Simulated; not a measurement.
# H_i (bond centre, by F) in NaLaF4 (P1), charge −1, part 2 of 2

One charge state (−1) of a hydrogen interstitial in NaLaF4 (P1), run in a cell of 72 host atoms with 1 H put in.

Plane-wave PAW DFT, PBEsol; relaxation and single points of a defect supercell at fixed charge in a uniform background.

So far: The structure; Geometry, PBEsol.

**2. Geometry, PBEsol (continued)**

Level of this step: plane-wave PAW DFT, PBEsol; relaxation of all atoms of a defect supercell at fixed charge in a uniform background.

Relaxation path:

| step | energy less that of the first step (eV) | largest force component (eV/Å) |
| --- | --- | --- |
| 1 | 0.0000 | 12.4371 |
| 2 | -2.7061 | 8.4198 |
| 3 | -4.9727 | 4.2888 |
| 4 | -6.3781 | 1.7020 |
| 5 | -7.0875 | 0.5661 |
| 6 | -7.4300 | 0.4268 |
| 7 | -7.6267 | 0.3862 |
| 8 | -7.8185 | 0.2620 |
| 9 | -7.9424 | 0.1444 |
| 10 | -7.9912 | 0.0749 |
| 11 | -7.9937 | 0.1229 |
| 12 | -8.0043 | 0.0327 |
| 13 | -8.0057 | 0.0325 |
| 14 | -8.0062 | 0.0183 |

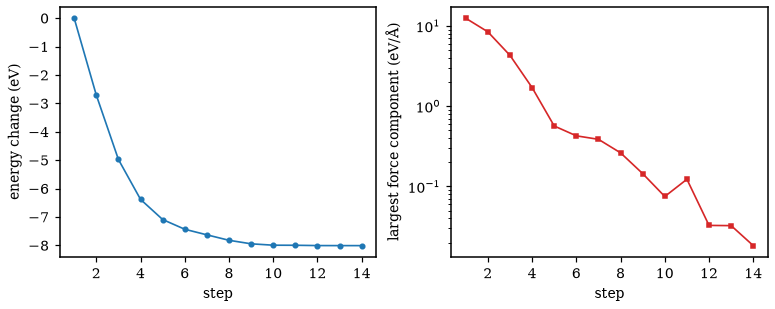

Energy and largest force along the relaxation.

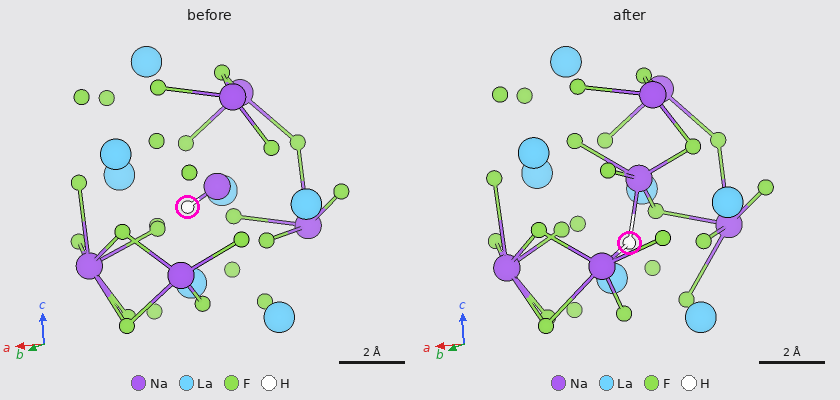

Before and after: the atoms that start within 5 Å of the centre. H73, which moves most, is ringed if it is among them.

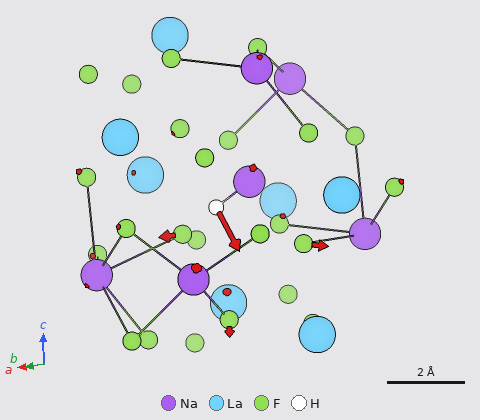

Displacements in the relaxation from the typed sites near the centre, scaled, the mean shift taken out; the longest in the cell stands for 1.39 Å.

The atoms that moved most (Å, from the sites as typed, ahead of the random displacement, the mean shift of all atoms taken out):

| atom | dx | dy | dz | length |
| --- | --- | --- | --- | --- |
| H73 | -0.730 | -1.118 | 0.375 | 1.387 |
| F39 | 0.090 | 0.342 | 0.375 | 0.515 |
| F29 | -0.278 | -0.253 | -0.346 | 0.511 |
| Na6 | -0.024 | 0.296 | -0.255 | 0.391 |
| F53 | -0.157 | -0.207 | 0.215 | 0.337 |
| La19 | 0.230 | -0.117 | -0.041 | 0.261 |
| Na1 | 0.053 | 0.136 | -0.191 | 0.241 |
| F33 | -0.061 | -0.179 | -0.005 | 0.189 |

The largest force component ends at 0.0183 eV/Å, within the tolerance of 0.02 eV/Å. The energy fell by 8.01 eV, counted from the randomly displaced start.

Neighbours of H73 at the end:

| atom | distance (Å) |
| --- | --- |
| Na1 | 2.033 |
| F53 | 2.223 |
| Na6 | 2.229 |
| La19 | 2.278 |
| F39 | 2.322 |
| F29 | 2.353 |
| F49 | 2.577 |
| F41 | 3.031 |

**3. Single point on the relaxed structure**

Defect states can disperse in a cell of this size, so the energy is taken again at a 2×2×2 shifted mesh, on the relaxed structure. This run also reports how far each state near the gap is spread.

The sampling is now a 2×2×2 shifted mesh.

qm1.point/input.yaml

```yaml
crystal:
  checkpoint: "../qm1.relax.run"
  host: checkpoint
total_charge: -1
basis:
  ecutwfc: 420
  xc_grid: 2
hamiltonian:
  xc: pbesol
kpoints:
  mp_grid: { grid: [2, 2, 2], shift: [0.5, 0.5, 0.5] }
scf:
  occupations: { method: fermi_dirac, width: 0.01 }
  max_iter: 60
output:
  forces: true
  eigenvalues: true
  charged_corrections:
    epsilon: [[2.47, 0.0, 0.0], [0.0, 2.5, -0.05], [0.0, -0.05, 2.53]]
    static_epsilon: [[9.07, 0.02, -0.16], [0.02, 10.99, -3.19], [-0.16, -3.19, 13.51]]
    defect_position: [0.42166, 0.422529, 0.518846]
  eigenstates: { localisation: true }
  populations: true
  band_densities: [{ bands: [v1, v1] }, { bands: [c1, c1] }]
  write_density: true
  write_potential: true
  volumetric_format: npy
  elf: true
checkpoint:
  read: "../qm1.relax.run"
  write: "../qm1.point.run"
  compress: false
  write_wavefunctions: false
  write_every: 100000
```

Command:

```
dft run input.yaml --threads 4 --pin off --max-ram 7536MiB --backend cpu --events-out ev --progress --plain --runs-dir out
```

Numbers of over 12 decimals in the logs are rounded to 6 here.

The program printed:

```text
[...]
crystal.checkpoint: the structure is that of <dir>, a `relax` run, at its step 14: its result, under pbesol at a charge of -1 e; 73 atoms read, 0 with a starting moment; crystal.structure_sha256 for this input is
La: projections on atomic orbitals take those of the free atom [Kr 4d10] 4f0 5s2 5p6 5d1 6s2, of charge +0.00 (hamiltonian.pseudopotentials.projection_atoms); the dataset's partial waves leave at most 1.9e-5 of an orbital's norm unspanned inside its sphere
[...]
Crystal: 73 atoms, lattice volume = 992.090 Å³
Basis set: ecut = 420 eV, 19377 PW (Γ), exchange–correlation on 144×144×144 points (8 copies of the dense FFT grid, shifted against one another)
Bands: 362, of which v1, the nominal top of the filled ones, is band 289 counted from 1 (288 counted from 0)
Symmetry: 1 space group operations
[...]
k-points: 4 of 8 (time reversal used)
[...]
Stability of the state it starts from, as read at its close in the unpolarized treatment: not read negative (Ritz values of 1 − χ₀K, real part plus size of imaginary part, from 1.0 to 1.3, by its mixing steps under no symmetry)
[...]
iter 1 solved again at ethr=7.61e-8 eV; its pass at ethr=3.10e-3 eV (dr2=4.40e-4 eV) is discarded
[...]
SCF iter   4: F=-130203.599097 eV  HF=-130203.599097 eV  |F-HF|=4.66e-10  |Δ(HF+E_count)|=   1.05e-7  Δρ=9.15e-7  dr2=8.67e-9  ethr=1.73e-11  ⟨swp⟩=9.0  Hψ=8300  notcnv=0
SCF 1 converged in 4 iterations: F = -130203.599097 eV  dr2 = 8.67e-9
[...]
SCF converged after 4 iterations
Free energy (F): -130203.599097 eV
[...]
Internal energy: -130203.599097 eV  (E = F + TS)
E sigma→0 (E₀):  -130203.599097 eV
Fermi energy:    8.977536 eV
[...]
--- Forces (eV/Å), atoms counted from 1 ---
  atom   1  Na     0.00548895     0.00359710    -0.00428021
  atom   2  Na     0.00053543     0.00064288    -0.00074061
  [... 3 atoms left out ...]
  atom   6  Na    -0.00013474    -0.00196687     0.00626094
  [... 12 atoms left out ...]
  atom  19  La    -0.01251799    -0.01149679     0.01891188
  [... 3 atoms left out ...]
  atom  23  La     0.01130442     0.00963223     0.00678023
  [... 11 atoms left out ...]
  atom  35  F     -0.00124675    -0.00144022     0.00361170
  [... 3 atoms left out ...]
  atom  39  F     -0.00065907    -0.00463524    -0.00555556
  [... 2 atoms left out ...]
  atom  42  F     -0.00603477     0.00100593    -0.00085252
  [... 6 atoms left out ...]
  atom  49  F      0.00616205    -0.00042435     0.00114057
  [... 11 atoms left out ...]
  atom  61  F     -0.00554060    -0.00430865    -0.00201028
  [... 11 atoms left out ...]
  atom  73  H      0.00641322    -0.00008642    -0.00892377
  max |Σ_I F_I| component: 4.42e-5 eV/Å
[...]
F Makov-Payne    = n/a  (the rows are of the electrons' constant alone; dft place-levels tells what screens the charge)
[...]
--- Band table (eV) ---
[...]
[... further k-points left out ...]
--- Löwdin populations: 73 sites ---
  site symbol       q [e]
     0     Na      8.2476
     1     Na      8.2098
  [... 3 atoms left out ...]
     5     Na      8.2443
  [... 12 atoms left out ...]
    18     La      9.9592
  [... 3 atoms left out ...]
    22     La      9.8924
  [... 11 atoms left out ...]
    34      F      7.4837
  [... 3 atoms left out ...]
    38      F      7.4213
  [... 2 atoms left out ...]
    41      F      7.4566
  [... 6 atoms left out ...]
    48      F      7.4830
  [... 11 atoms left out ...]
    60      F      7.4177
  [... 11 atoms left out ...]
    72      H      1.3741
  spilling = 0.002213 (of n_electrons = 578.000000)
--- Band densities, each state counted as filled ---
  window                                       electrons  max residual (eV)  cut levels
  bands: [v1, v1]                               2.000000             2.1e-9           0
  bands: [c1, c1]                               2.000000             2.3e-4           0
```

It took 47 s on 4 threads of Intel Xeon 6975P-C (Granite Rapids), shared host; peak memory 5.9 GiB; 3 min of CPU time.

Under PBEsol at a 2×2×2 shifted mesh the largest force component on this structure is 0.02 eV/Å.

States next to the filling edge at the first k-point, on the run's own zero (eigenstates.tsv). The participation number counts the atoms that a state is spread over, of 73; bands count from 0.

| spin | band | energy (eV) | occupation | participation | largest share on | share |
| --- | --- | --- | --- | --- | --- | --- |
| both | 283 | 3.744 | 2.00 | 20.0 | F57 | 0.15 |
| both | 284 | 3.793 | 2.00 | 17.7 | F39 | 0.12 |
| both | 285 | 3.803 | 2.00 | 16.4 | F67 | 0.10 |
| both | 286 | 3.872 | 2.00 | 7.8 | F57 | 0.30 |
| both | 287 | 3.908 | 2.00 | 7.0 | F59 | 0.30 |
| both | 288 | 7.577 | 2.00 | 2.2 | H73 | 0.67 |
| both | 289 | 10.379 | 0.00 | 5.7 | La16 | 0.32 |
| both | 290 | 10.406 | 0.00 | 4.4 | La20 | 0.43 |
| both | 291 | 10.424 | 0.00 | 6.9 | La18 | 0.25 |
| both | 292 | 10.457 | 0.00 | 6.8 | La18 | 0.26 |
| both | 293 | 10.466 | 0.00 | 5.1 | La20 | 0.38 |

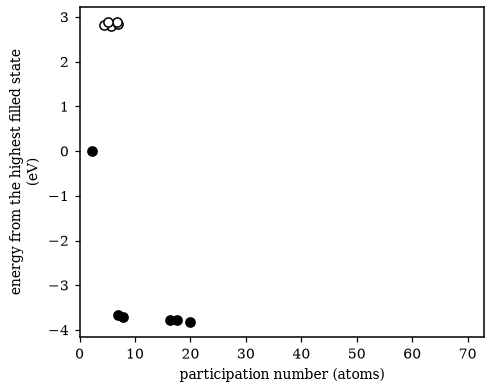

States next to the filling edge at the first k-point: energy against spread. Filled marks are occupied, open marks empty.

Under PBEsol at the first k-point of a 2×2×2 shifted mesh, the highest filled state is spread over 2 of 73 atoms, and the lowest empty one, 2.80 eV above it, is spread over 6 of 73 atoms.

Valence electrons by atom (Löwdin), nearest atoms first, with the excess over far atoms of the same element, which can also hold differences between inequivalent host sites (the log counts sites from 0):

| atom | distance from the centre (Å) | electrons | excess |
| --- | --- | --- | --- |
| Na1 | 1.30 | 8.248 | 0.033 |
| H73 | 1.38 | 1.374 | - |
| F39 | 1.70 | 7.421 | -0.045 |
| F61 | 2.27 | 7.418 | -0.049 |
| F49 | 2.35 | 7.483 | 0.017 |
| La19 | 2.71 | 9.959 | 0.093 |
| F42 | 2.88 | 7.457 | -0.010 |
| Na6 | 3.00 | 8.244 | 0.029 |

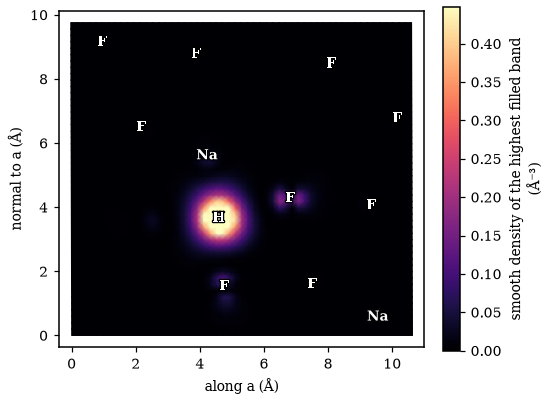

Smooth density of the highest filled band in the ac plane at fractional y = 0.423, through the centre, with atoms of Na and F and H within 0.45 Å of it.

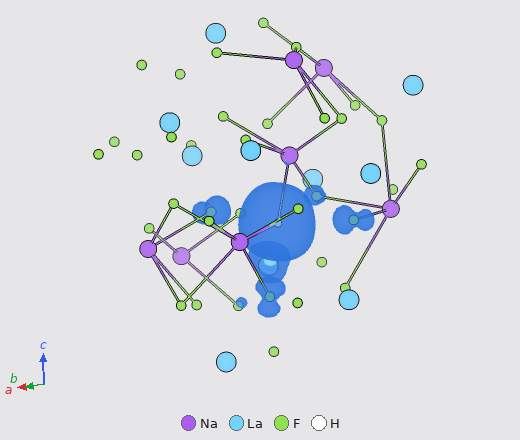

Surface of smooth density of the highest filled band = 0.047 Å⁻³, which holds about 70 % of the integral of its size. Atoms within 5.5 Å of the centre are drawn.

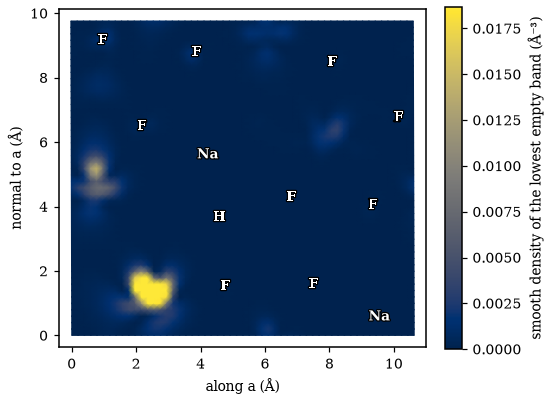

Smooth density of the lowest empty band in the ac plane at fractional y = 0.423, through the centre, with atoms of Na and F and H within 0.45 Å of it.

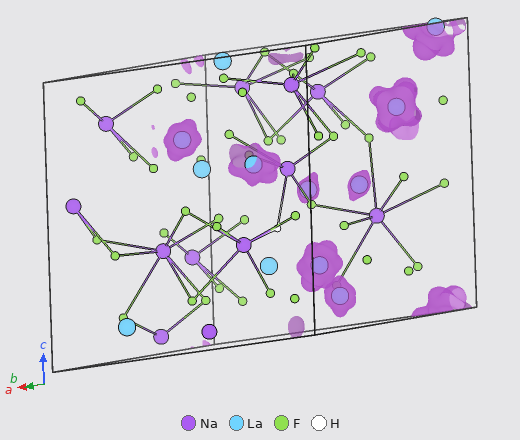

Surface of smooth density of the lowest empty band = 0.037 Å⁻³, which holds about 70 % of the integral of its size. Bonds to atoms that aren't drawn are left out.

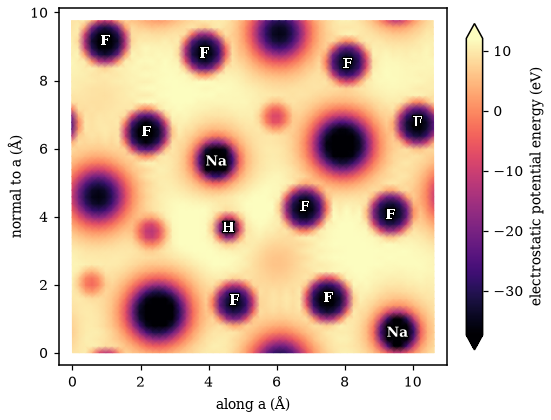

Electrostatic potential energy in the ac plane at fractional y = 0.423, through the centre, with atoms of Na and F and H within 0.45 Å of it. With pseudopotentials it is smooth inside the atoms' cores, unlike the true potential.

From the caveats of place-levels on the PBEsol run of this state at a 2×2×2 shifted mesh, each cut to its opening words:

- charge −1: its alignment with the host at atomic sites is doubtful: the mean over the far sites moves by +0.0644 eV from their farther parts to their nearer, more than [...]
- charge −1: the far atoms show a dipole or second moment of the defect's charge, for which the correction takes or leaves out 0.224 eV: further moments aren't read, and [...]
- charge −1: its displacements don't fall off away from the defect: farther atoms stand 0.058 Å off the host's places

**4. Outcome**

- charge: −1
- total moment: none, the run has no spin polarisation
- energy gained in the first finished relaxation of this state as set up: 8.01 eV, from the start as set up
- largest displacement from the places given at the start: 1.39 Å
- neighbours of H73: Na 2.03, F 2.22, Na 2.23, La 2.28, F 2.32, F 2.35 Å
- correction by place-levels, image charge and alignment (PBEsol): 0.12 eV
- highest filled state at the first k-point: spread over 2 of 73 atoms
- lowest empty state at the first k-point: 2.80 eV above it, spread over 6 of 73 atoms

**Reading.** At charge −1 the cell relaxes by 8.01 eV from its start (a figure that depends in part on that start) in its first finished relaxation; after the last one (PBEsol) atoms stand up to 1.39 Å from the places given at the start; at the first k-point the highest filled state is spread over 2 of 73 atoms and the lowest empty one lies 2.80 eV above it. place-levels (PBEsol) holds charge −1 at 0 μB, and puts (0/−1) at 4.40 eV (no change of the lowest state) above the valence top, with a gap of 6.55 eV. The energy fell by 8.006 eV from the randomly displaced start; against the sites as typed, H73 ends farthest off, by 1.39 Å, once the mean shift is taken out. H73 ends 1.38 Å from where it was put, so the defect's name tells the start alone. Against a neutral run at the same places, place-levels reads the difference in charge as narrow (1.03 Å where it is widest against the cell, wide from 1.84 Å); the carrier so read can be that of either run. What this leaves open: PBEsol makes the gap too small and tends to spread out bound carriers; spin–orbit coupling, which can matter with heavy atoms, is left out.

[Logs are printed without paths, hosts, clocks, repeated set-up lines and the standing remarks that a program may print on its own settings, such as how far it seeks lower states.]

[Hosts, paths, dates, database ids (printed as entryN), source tags and the programs' standing remarks are cut or masked in the printed files.]

[A defect's name tells the site on which it was built; relaxed atoms can leave that site.]

[For some hosts the program warned that the k-mesh of the response run may be too coarse for force constants and the static dielectric constant; such warnings are not shown here.]
